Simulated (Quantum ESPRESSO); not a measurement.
# CdS (Hawleyite): heat capacity C_V against temperature, fitted and tested on a withheld row

System: CdS (Hawleyite), 1 Cd and 1 S in the cell, space group F-43m. Cell as run: a = 4.074, b = 4.074, c = 4.074 Å, angles 60.0, 60.0, 60.0°, 2 atoms. From the study “CdS (Hawleyite): from the cell to the phonon bands”.

Method: DFT LDA, scalar-relativistic, plane waves, GBRV ultrasoft pseudopotentials (Quantum ESPRESSO 7.5). Settings shared by all rows: cutoff 40 Ry, 8×8×8 k-mesh, fixed occupations, 4×4×4 q-mesh, acoustic sum rule “simple”, DOS mesh 14×14×14. These are harmonic frequencies at zero temperature: anharmonic shifts and linewidths and thermal expansion are left out.

Harmonic thermodynamic functions per atom, summed over the density of states scaled to three modes an atom; melting is ignored.

The table, with one value held back:

```
temperature (K)  heat capacity C_V (J/mol-atom/K)
              0                              0.00
             50                              8.61
            100                             14.69
            200                             20.98
            300                             23.00
            400                                 ?
            500                             24.20
            600                             24.42
            700                             24.56
            800                             24.65
            900                             24.71
           1000                             24.75
```

**Question.** Fit the rows given and predict the heat capacity C_V at temperature = 400 K.

**Law.** At high temperature the harmonic heat capacity approaches 3R as C_V = 3R (1 − Θ²/20T² + b/T⁴), a parabola in 1/T², with Θ the second-moment Debye temperature. Only rows above 0.85 × 3R are used. In symbols, C_V = c0 + c1 w + c2 w², w = 10⁴/T², with heat capacity C_V in J/mol-atom/K.

**Fit.** Least squares on 7 rows gives c0 = 24.9438, c1 = -19.21 and c2 = 15.4388.

```csv
temperature (K),w,computed,fit,computed − fit
300,0.11111,23.00,23.000,0.000
500,0.04,24.20,24.200,0.000
600,0.027778,24.42,24.422,-0.002
700,0.020408,24.56,24.558,0.002
800,0.015625,24.65,24.647,0.003
900,0.012346,24.71,24.709,0.001
1000,0.01,24.75,24.753,-0.003
```

The intercept, 24.94, stands against 3R = 24.94 J/(mol K). From the linear term, Θ = √(−20 × 10⁴ c1 / c0) = 392 K.

**Prediction.** At temperature = 400 K, w = 0.0625, so the law predicts 23.803 J/mol-atom/K. The computed value is 23.81 J/mol-atom/K, within one unit of its last digit of the prediction. The row lies between fitted rows, so this is an interpolation. The miss is of the size of the rounding of the printed values.

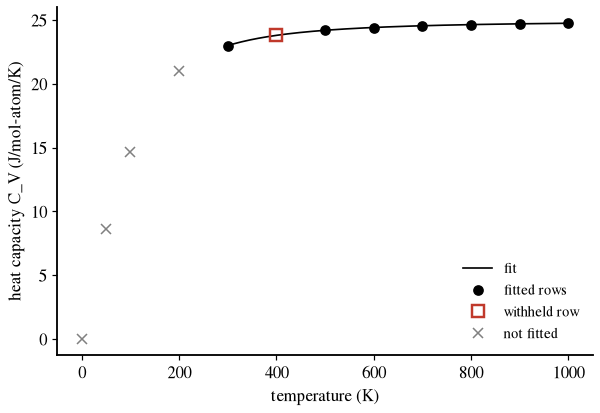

The rows, the fitted law and the withheld row.

Wall times in the study that this comes from, which may hold more runs than are used here (LDA, CdS, 2 atoms, k-mesh 8×8×8, cutoff 40 Ry), on shared hosts:

| program | run | q-mesh | hardware | wall time |
| --- | --- | --- | --- | --- |
| Quantum ESPRESSO's pw.x | SCF | – | 4 MPI ranks of Arm Neoverse V1 | 5.2 s |
| Quantum ESPRESSO's ph.x | phonons by linear response | 4×4×4 | 4 MPI ranks of Arm Neoverse V1 | 31 min |
| Quantum ESPRESSO's matdyn.x | phonon density of states | 4×4×4 | 1 thread of Arm Neoverse V1 | 2.4 s |

Each time is that of one step. Some steps read the files of earlier runs, which need not all be listed here.

[Host names and launcher messages were left out of these logs when they were recorded.]

[Logs are printed without paths, hosts, clocks, repeated set-up lines and the standing remarks that a program may print on its own settings, such as how far it seeks lower states.]

[Hosts, paths, dates, database ids (printed as entryN), source tags and the programs' standing remarks are cut or masked in the printed files.]
